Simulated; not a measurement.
# GdTe: spin-wave dispersion

GdTe, hexagonal, space group P6̄m2 (No. 187); a = 4.142 Å and c = 4.105 Å. Magnons computed with LDA with a Hubbard term (U − J = 6.0 eV on Gd, a chosen value on which the result depends), from exchange couplings between the atomic moments.

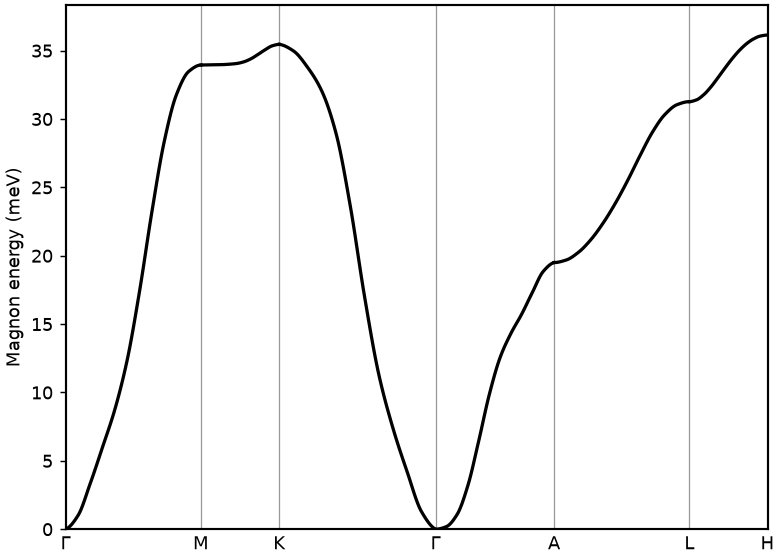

The order computed is ferromagnetic, with moments of 7.35 μB on Gd. It is the lowest of the few orders that were tried for this material, which needn't be the order found in nature. The one branch reaches up to 36.1 meV, at H. The calculation is adiabatic: no gap from magnetic anisotropy, and no damping, which in a metal can wash out the upper branches.

Whether GdTe takes this structure at room conditions isn't tested here.

The run (SCF, exchange couplings and bands, from a saved state, LDA+U, spin-polarised, GdTe, 2 atoms, k-mesh 8×8×8, cutoff 420 eV) took 80 s on 4 threads of Arm Neoverse V2, shared host. The earlier runs whose files it reads are not counted.
